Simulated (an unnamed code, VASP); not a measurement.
**Al2Au: VASP beside the unnamed code**

Wanted: the spread between two codes on one cell, functional and k mesh.

Method: plane waves, with VASP 6.6.1 beside it; relaxation of cell and atoms at r2SCAN, in the unnamed code.

## (1) Starting point

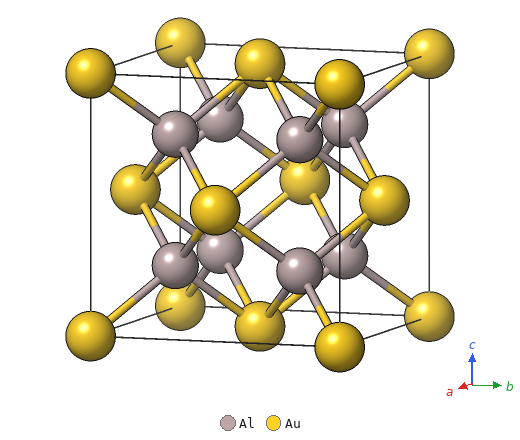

The starting structure, seen slightly off an axis (aluminium light grey, gold yellow). This picture shows the conventional cell, with its axes. Some periodic images of atoms are drawn too.

As a file:

```cif
data_structure
_symmetry_space_group_name_H-M 'Fm-3m'
_symmetry_Int_Tables_number 225
_cell_length_a 6.0000
_cell_length_b 6.0000
_cell_length_c 6.0000
_cell_angle_alpha 90.000
_cell_angle_beta 90.000
_cell_angle_gamma 90.000
_cell_volume 216.00
loop_
_atom_site_label
_atom_site_type_symbol
_atom_site_symmetry_multiplicity
_atom_site_Wyckoff_symbol
_atom_site_fract_x
_atom_site_fract_y
_atom_site_fract_z
_atom_site_occupancy
Al1 Al 8 c 0.25000 0.75000 0.75000 1
Au1 Au 4 a 0.00000 0.00000 0.00000 1
```

## (2) VASP: relaxation of cell and atoms, r2SCAN

The relaxed volume is the usual yardstick between codes: its relative difference is about their pressure difference at one cell divided by the bulk modulus.

Lines of VASP's logs that name or quote its potential files are left out.

run.py reads:

```python
import numpy as np
from ase.calculators.vasp import Vasp
from ase import Atoms

atoms = Atoms(['Al', 'Al', 'Au'],
              cell=[[0.0, 3.0, 3.0], [3.0, 0.0, 3.0], [3.0, 3.0, 0.0]],
              scaled_positions=[[0.25, 0.25, 0.25], [0.75, 0.75, 0.75], [0.0, 0.0, 0.0]],
              pbc=True)

calc = Vasp(
    xc='r2scan',
    pp='PBE',
    prec='Accurate',
    encut=400,
    ediff=1e-06,
    nelm=100,
    ismear=-1,
    sigma=0.05,
    lreal=False,
    algo='Normal',
    lasph=True,
    nbands=14,
    lorbit=11,
    lwave=False,
    lcharg=False,
    kpar=4,
    ibrion=2,
    nsw=60,
    isif=3,
    ediffg=-0.01,
    pp_version='64',
    setups={'Al': '', 'Au': ''},
    kpts=(9, 9, 9),
    gamma=True,
    txt='vasp.out',
)
atoms.calc = calc

print("energy (eV):", round(atoms.get_potential_energy(), 6))
print("Fermi level (eV):", round(calc.get_fermi_level(), 4))
print("forces (eV/A):")
print(np.round(atoms.get_forces(), 4))
print("stress (GPa, Voigt, tension positive):", np.round(atoms.get_stress() * 160.21766, 3))
print("cell (A, degrees):", np.round(atoms.cell.cellpar(), 4))
print("volume (A^3):", round(atoms.get_volume(), 4))
print("positions:")
print(np.round(atoms.get_scaled_positions(), 5))
```

Potentials, in the order of the species: Al and Au (PBE family, release 64).

Run with:

```console
> export ASE_VASP_COMMAND="mpirun -np 4 vasp_std"
> python run.py
```

Numbers of over 12 decimals in the logs are rounded to 6 here.

The log of the run:

```text
energy (eV): -65.53876
Fermi level (eV): 7.6911
forces (eV/A):
[[-0. -0.  0.]
 [ 0.  0. -0.]
 [-0. -0. -0.]]
stress (GPa, Voigt, tension positive): [-0.066 -0.066 -0.066 -0.    -0.    -0.   ]
cell (A, degrees): [ 4.2454  4.2454  4.2454 60.     60.     60.    ]
volume (A^3): 54.1043
positions:
[[0.25 0.25 0.25]
 [0.75 0.75 0.75]
 [0.   0.   0.  ]]
```

Hardware: 4 MPI ranks of AMD EPYC 7R43 (Zen 3), shared host.

The INCAR that ASE wrote:

```
ENCUT = 400.000000
SIGMA = 0.050000
EDIFF = 1.00e-06
EDIFFG = -1.00e-02
ALGO = Normal
METAGGA = R2SCAN
PREC = Accurate
IBRION = 2
ISIF = 3
ISMEAR = -1
KPAR = 4
LORBIT = 11
NBANDS = 14
NELM = 100
NSW = 60
LASPH = .TRUE.
LCHARG = .FALSE.
LWAVE = .FALSE.
LREAL = .FALSE.
```

The KPOINTS that ASE wrote:

```
KPOINTS created by Atomic Simulation Environment
0
Gamma
9 9 9
0 0 0
```

Parts of OUTCAR (step 2):

```text
ion  position               nearest neighbor table
   1  0.250  0.250  0.250-   3 2.60   3 2.60   3 2.60   3 2.60   2 3.00   2 3.00   2 3.00   2 3.00
                             2 3.00   2 3.00
   2  0.750  0.750  0.750-   3 2.60   3 2.60   3 2.60   3 2.60   1 3.00   1 3.00   1 3.00   1 3.00
                             1 3.00   1 3.00
   3  0.000  0.000  0.000-   2 2.60   2 2.60   2 2.60   1 2.60   2 2.60   1 2.60   1 2.60   1 2.60

  LATTYP: Found a face centered cubic cell.
 ALAT       =     6.0000000000

 Subroutine GETGRP returns: Found 48 space group operations
 (whereof 48 operations were pure point group operations)

The static configuration has the point symmetry O_h .

 Found     35 irreducible k-points:

   k-points           NKPTS =     35   k-points in BZ     NKDIM =     35   number of bands    NBANDS=     14

   dimension x,y,z NGX =    28 NGY =   28 NGZ =   28
   dimension x,y,z NGXF=    56 NGYF=   56 NGZF=   56

   ENCUT  =  400.0 eV  29.40 Ry    5.42 a.u.   6.92  6.92  6.92*2*pi/ulx,y,z

   NELECT =      17.0000    total number of electrons

 k-points in reciprocal lattice and weights: KPOINTS created by Atomic Simulation Env
   0.00000000  0.00000000  0.00000000       0.001
   0.11111111  0.00000000  0.00000000       0.011
   0.22222222  0.00000000  0.00000000       0.011
   0.33333333  0.00000000  0.00000000       0.011
   0.44444444  0.00000000  0.00000000       0.011
   0.11111111  0.11111111  0.00000000       0.008
   0.22222222  0.11111111  0.00000000       0.033
   0.33333333  0.11111111  0.00000000       0.033
   0.44444444  0.11111111  0.00000000       0.033
[...]
-0.33333333  0.44444444  0.11111111       0.033
  -0.33333333  0.44444444  0.22222222       0.033

 average (electrostatic) potential at core
       1 -75.9307       2 -75.9307       3 -72.9822

 E-fermi :   7.6911

 k-point     1 :       0.0000    0.0000    0.0000
  band No.  band energies     occupation
    ...
      2       0.7590      2.00000
      3       0.7590      2.00000
      4       0.7590      2.00000
      5       1.7598      2.00000
      6       1.7598      2.00000
      7      10.5763      0.00000
      8      10.7392      0.00000
      9      10.7392      0.00000
     10      10.7392      0.00000
     11      11.8667      0.00000
    ...

 k-point     2 :       0.1111    0.0000    0.0000
  band No.  band energies     occupation
    ...
      2       0.7087      2.00000
      3       0.8022      2.00000
      4       0.8022      2.00000
      5       1.7518      2.00000
      6       1.7518      2.00000
      7       8.6413      0.00000
      8      10.1426      0.00000
      9      10.1426      0.00000
     10      10.7044      0.00000
     11      12.4923      0.00000
    ...

 k-point     3 :       0.2222    0.0000    0.0000
  band No.  band energies     occupation
    ...
      3       0.9010      2.00000
      4       0.9010      2.00000
      5       1.7533      2.00000
      6       1.7533      2.00000
      7       6.1790      2.00000
      8       9.2785      0.00000
      9       9.2785      0.00000
     10      10.9432      0.00000
     11      12.4795      0.00000
     12      12.4795      0.00000
    ...

  Total        0.0222291      0.0222291      0.0222291      0.0000000      0.0000000      0.0000000
  in kB        0.6582668      0.6582668      0.6582668      0.0000000      0.0000000      0.0000000
  external PRESSURE =       0.6582668 kB  Pullay stress =       0.0000000 kB

  energy-cutoff  :      400.00
  volume of cell :       54.10
      direct lattice vectors                 reciprocal lattice vectors
     0.000000000  3.001929399  3.001929399    -0.166559547  0.166559547  0.166559547
     3.001929399  0.000000000  3.001929399     0.166559547 -0.166559547  0.166559547
     3.001929399  3.001929399  0.000000000     0.166559547  0.166559547 -0.166559547

 POSITION                                       TOTAL-FORCE (eV/Angst)
 -----------------------------------------------------------------------------------
      1.50096      1.50096      1.50096        -0.000000     -0.000000      0.000000
      4.50289      4.50289      4.50289         0.000000      0.000000     -0.000000
      0.00000      0.00000      0.00000        -0.000000     -0.000000     -0.000000
 -----------------------------------------------------------------------------------
    total drift:                               -0.000000     -0.000000      0.000000

  FREE ENERGIE OF THE ION-ELECTRON SYSTEM (eV)
  ---------------------------------------------------
  free  energy   TOTEN  =       -65.5440154934 eV

  energy  without entropy=      -65.5335051984  energy(sigma->0) =      -65.53876035

 reached required accuracy - stopping structural energy minimisation

 total charge
# of ion       s       p       d       tot
------------------------------------------
    1        0.389   0.370   0.000   0.760
    2        0.389   0.370   0.000   0.760
    3        0.760   0.729   8.531  10.020
--------------------------------------------------
tot          1.539   1.470   8.531  11.539

[... 3 further parts left out ...]
```

CONTCAR:

```
Al Au
   1.00000000000000
     0.0000000000000000    3.0019293989109790    3.0019293989109790
     3.0019293989109790    0.0000000000000000    3.0019293989109790
     3.0019293989109790    3.0019293989109790    0.0000000000000000
  Al              Au
     2     1
Direct
     0.2500000000000000    0.2500000000000000    0.2500000000000000
     0.7500000000000000    0.7500000000000000    0.7500000000000000
     0.0000000000000000    0.0000000000000000    0.0000000000000000
```

## (3) the unnamed code: relaxation of cell and atoms, r2SCAN

The unnamed code runs on its default PAW (the set named soft_2) files.

The same cell, functional, mesh and smearing now go to the unnamed code, which takes its cutoff from its data sets.

input.yaml reads:

```yaml
crystal:
  lattice:
    - [0.0, 3.0, 3.0]
    - [3.0, 0.0, 3.0]
    - [3.0, 3.0, 0.0]
  atoms:
    - { symbol: Al, position: [0.25, 0.25, 0.25] }
    - { symbol: Al, position: [0.75, 0.75, 0.75] }
    - { symbol: Au, position: [0.0, 0.0, 0.0] }
hamiltonian:
  xc: r2scan
  pseudopotentials: { kind: paw }
kpoints:
  mp_grid: { grid: [9, 9, 9] }
scf:
  occupations: { method: fermi_dirac, width: 0.05 }
relax:
  f_tol: 0.01
  max_steps: 60
  cell: { stress_tol: 0.05 }
output:
  forces: true
  stress: true
```

Run with:

```console
> dft run input.yaml --threads 4 --pin off --max-ram 9216MiB --backend cpu --events-out ev --progress --plain --runs-dir out
```

The log of the run:

```text
Engine: dft, aarch64-unknown-linux-gnu
Pseudopotentials: kind: paw
Pseudopotential: Al, paw, valence charge 3, recommended cutoff 500 eV (meta_gga), Al.paw
Pseudopotential: Au, paw, valence charge 19, recommended cutoff 500 eV (meta_gga), Au.paw
Functional definition: r2SCAN
  parameter k0 = 0.174
  parameter k1 = 0.065
  parameter a1 = 4.9479
  exchange = r2scan_x(k0 = k0, k1 = k1, a1 = a1)
  correlation = r2scan_c
Crystal: 3 atoms, lattice volume = 54.000 Å³
Basis set: ecut = 500 eV, 1363 PW (Γ), exchange–correlation on 128×128×128 points (64 copies of the dense FFT grid, shifted against one another)
Bands: 17, of which v1, the nominal top of the filled ones, is band 13 counted from 1 (12 counted from 0)
Symmetry: 48 space group operations
Space group: Fm-3m (ITA 225), of the structure as read, at distance tolerance 3.8e-5 Å
k-points: 35 of 729
Non-local potential: Al, projectors of the file, l = 0: 2, l = 1: 2, l = 2: 1
Non-local potential: Au, projectors of the file, l = 0: 3, l = 1: 2, l = 2: 2, l = 3: 1
PAW form: soft (Blöchl's): semilocal exchange-correlation on the pseudo side does not see the compensation charge
PAW frozen core: Al, regenerated for the run's functional (the file was generated under x = pbe(κ = 0.804, μ = 0.219515), c = pbe(β = 0.066725))
PAW frozen core: Au, regenerated for the run's functional (the file was generated under x = pbe(κ = 0.804, μ = 0.219515), c = pbe(β = 0.066725))
PAW one-centre angular grid: Al, 302 points (default); XC on 160 Gauss nodes
PAW one-centre angular grid: Au, 590 points (default); XC on 160 Gauss nodes
Initial density: superposition of atomic densities (neutral atoms: chi_scale 0, normalization atom), corrected by the library's trained network
Initial wavefunctions: pseudopotential atomic-orbital guess
Functional: x = r2scan, c = r2scan; τ floored in thin density (d = 2e-4 eV/Å³)
SCF iter   1: F=—  HF=-14245.751178 eV  |F-HF|=—  |Δ(HF+E_count)|=         —  Δρ=8.61e-3  dr2=6.46e-2  dr2_τ=3.78e-2  ethr=1.77e-3  ⟨swp⟩=5.9  Hψ=3174  notcnv=0
preconditioner: auto → Kerker (q_TF=auto, 2.400 Å⁻¹)  [metal: Δε(μ)=0.099 eV  Ē_g=10.196 eV  σ=0.050 eV  W_gap=0.46  n_scr=14 (ndim 8)  ℏωp=20.8 eV  f_vac=0.007  D(μ)=1.33/eV (n_scr^D=14)]
SCF iter   2: F=—  HF=-14245.779673 eV  |F-HF|=—  |Δ(HF+E_count)|=   2.85e-2  Δρ=2.77e-3  dr2=7.11e-3  dr2_τ=1.55e-3  ethr=2.59e-4  ⟨swp⟩=2.6  Hψ=1274  notcnv=0  defer=10
SCF iter   3: F=—  HF=-14245.778844 eV  |F-HF|=—  |Δ(HF+E_count)|=   8.29e-4  Δρ=1.55e-3  dr2=1.52e-3  dr2_τ=5.47e-5  ethr=2.85e-5  ⟨swp⟩=2.1  Hψ=870  notcnv=0  defer=10
SCF iter   4: F=—  HF=-14245.778658 eV  |F-HF|=—  |Δ(HF+E_count)|=   1.86e-4  Δρ=3.37e-4  dr2=6.68e-5  dr2_τ=1.84e-6  ethr=6.09e-6  ⟨swp⟩=2.3  Hψ=983  notcnv=0  defer=10
SCF iter   5: F=—  HF=-14245.778664 eV  |F-HF|=—  |Δ(HF+E_count)|=   5.31e-6  Δρ=7.89e-5  dr2=1.95e-6  dr2_τ=3.45e-8  ethr=2.67e-7  ⟨swp⟩=2.1  Hψ=887  notcnv=0  defer=10
SCF iter   6: F=-14245.778664 eV  HF=-14245.778664 eV  |F-HF|=1.10e-8  |Δ(HF+E_count)|=   2.93e-8  Δρ=1.11e-5  dr2=4.27e-8  dr2_τ=1.68e-9  ethr=4.00e-10  ⟨swp⟩=3.3  Hψ=2565  notcnv=0
SCF 1 converged in 6 iterations: F = -14245.778664 eV  dr2 = 4.27e-8
  greatest PAW one-centre occupation: 1.003 electrons in one spin orbital (limit 2), on the Au atom at site 2 (counted from 0), in its partial waves of l = 0
relax step   1: F+E_penalty+E_count = -14245.77866377 eV  Δ(F+E_penalty+E_count) = +0.000e0 eV  max|allowed force component| = 6.168e-18 eV/Å  Δτ_max = 0.0000 Å  P = +0.630 GPa  Ω = 54.000 Å³  (6 SCF iters, dr2 threshold 1.00e-7 eV, accepted)
[...]
relax step   2: F+E_penalty+E_count = -14245.77906368 eV  Δ(F+E_penalty+E_count) = -3.999e-4 eV  max|allowed force component| = 8.943e-17 eV/Å  Δτ_max = 0.0000 Å  P = -0.236 GPa  Ω = 54.393 Å³  energy of the carried Pulay correction = -7.576e-5 eV  (5 SCF iters, dr2 threshold 3.00e-7 eV, accepted)
[...]
relax step   3: F+E_penalty+E_count = -14245.77916462 eV  Δ(F+E_penalty+E_count) = -1.009e-4 eV  max|allowed force component| = 6.476e-17 eV/Å  Δτ_max = 0.0000 Å  P = -0.002 GPa  Ω = 54.285 Å³  energy of the carried Pulay correction = -5.504e-5 eV  (4 SCF iters, dr2 threshold 1.40e-7 eV, accepted)
[...]
relax step   4: F+E_penalty+E_count = -14245.77921886 eV  Δ(F+E_penalty+E_count) = -5.424e-5 eV  max|allowed force component| = 3.893e-17 eV/Å  Δτ_max = 0.0000 Å  P = -0.002 GPa  Ω = 54.285 Å³  stress off target by 1.61e-3 GPa  SCF on the basis re-selected at this cell (its energy is not comparable with the rows above)  (7 SCF iters)
basis re-selected at this cell: Δ(F+E_penalty+E_count) = -5.424e-5 eV, ΔP = +0.000 GPa vs the last step (what re-selecting the basis moved, of the pressure what is left beyond the Pulay correction that the steps carried, after the strain that the cell walked since its last selection, with what the two solves' SCF thresholds leave and, on support functions, any second-order correction that the steps lacked; it is no m [...]
SCF converged after 7 iterations
Free energy (F): -14245.779219 eV
Harris-Foulkes:  -14245.779219 eV  (|F-HF|=0.00e0)
Internal energy: -14245.768658 eV  (E = F + TS)
E sigma→0 (E₀):  -14245.773939 eV
Entropy (-TS):   -0.010560 eV (-3.520 meV/atom)
Fermi energy:    11.111942 eV
--- Per-component energies (eV) ---
  E_band       = -396.870793
  E_kinetic    = 650.398089
  E_local      = -2975.568919  (includes V_loc(G=0)·N_el)
  E_nonlocal   = 87.958137
  E_hartree    = 1283.081264
  E_xc         = -293.782481
  E_vxc        = -373.598994  (∫ρ·V_xc dr)
  E_paw        = -10673.556868  (= ΣΔE_a)
  E_vpaw       = -376.675584  (= ΣTr[D̂ρ^β])
  E_aug_tail   = 0.000714  (compensation charges beyond the density's cutoff)
  E_vtau       = 24.453262  (kinetic-family band-sum trace: ∫τ·v_τ [+ j·A + Jᵃ·Aᵃ] dr)
  E_ewald      = -2324.002054
  E_core_change = -0.296540  (= ΣΔE_core)
  E_smearing   = -0.010560  (= −TS)
  E_closure    = 0.000000  (closes the sum)
  Σ components = -14245.779219   (vs F -14245.779219, Δ=0.00e0)
--- Forces (eV/Å), atoms counted from 1 ---
  atom   1  Al    -0.00000000    -0.00000000    -0.00000000
  atom   2  Al     0.00000000     0.00000000     0.00000000
  atom   3  Au    -0.00000000     0.00000000    -0.00000000
  max |Σ_I F_I| component: 3.70e-17 eV/Å
--- Stress (GPa, compression-positive) ---
       -0.001610       0.000000       0.000000
        0.000000      -0.001610       0.000000
        0.000000       0.000000      -0.001610
  P = ⅓ Tr σ = -0.0016 GPa (-0.016 kbar)
--- Relaxed structure (3 steps of the walk, 3 accepted, 1 SCFs on fresh bases) ---
  F+E_penalty+E_count = -14245.77921886 eV   max|allowed force component| = 3.893e-17 eV/Å   (the final SCF, on the basis selected at the relaxed cell)
  cell:  # Å, volume = 54.2852 Å³
    - [0, 3.005272, 3.005272]
    - [3.005272, 0, 3.005272]
    - [3.005272, 3.005272, 0]
  atoms:
    - { symbol: Al, position: [0.25, 0.25, 0.25] }
    - { symbol: Al, position: [0.750000, 0.750000, 0.750000] }
    - { symbol: Au, position: [0, 0, 0] }
```

It took 4.9 s on 4 threads of Arm Neoverse V1, shared host; peak memory 0.5 GiB.

## (4) Differences

Known differences besides the PAW data sets themselves: VASP keeps PBE cores, the unnamed code makes them for the functional; both relaxations stop at a tolerance, which leaves soft axes loose, and VASP keeps its plane-wave basis; the data sets hold 25 valence electrons in the unnamed code (default PAW (the set named soft_2) files) and 17 in VASP; the cutoff is 500 eV in the unnamed code and 400 eV in VASP; the unnamed code adds a Pulay correction to the stress that steers its cell, VASP none. Total energies have different zeros and are not compared.

The two programs side by side:

| quantity | unnamed code | VASP | difference |
| --- | --- | --- | --- |
| volume (Å³) | 54.29 | 54.10 | +0.33 % |
| edge a after relaxation, in the typed setting (Å) | 4.250 | 4.245 | +0.11 % |

The walks stopped with 0.00 GPa left in the unnamed code and 0.07 GPa in VASP; each walk ends within a tolerance, so the volume difference is uncertain by about these residues over the bulk modulus, most in soft cells.

## (5) Summary of results

```yaml
difference_in_volume_relaxation_of_cell_and_atoms_r2scan: 0.33 %
```

In words: The difference in volume is 0.33 % (relaxation of cell and atoms, r2SCAN), within the 1.2 % picked in this series as the mark of a large difference, as far as the stopping tolerances let one tell. How closely two codes agree says nothing of how well the functional describes the real material.

[Lines on the potential files, build, host, timing and source positions are cut from VASP's logs without a mark.]

[Logs are printed without paths, hosts, clocks, repeated set-up lines and the standing remarks that a program may print on its own settings, such as how far it seeks lower states.]

[Hosts, paths, dates, database ids (printed as entryN), source tags and the programs' standing remarks are cut or masked in the printed files.]
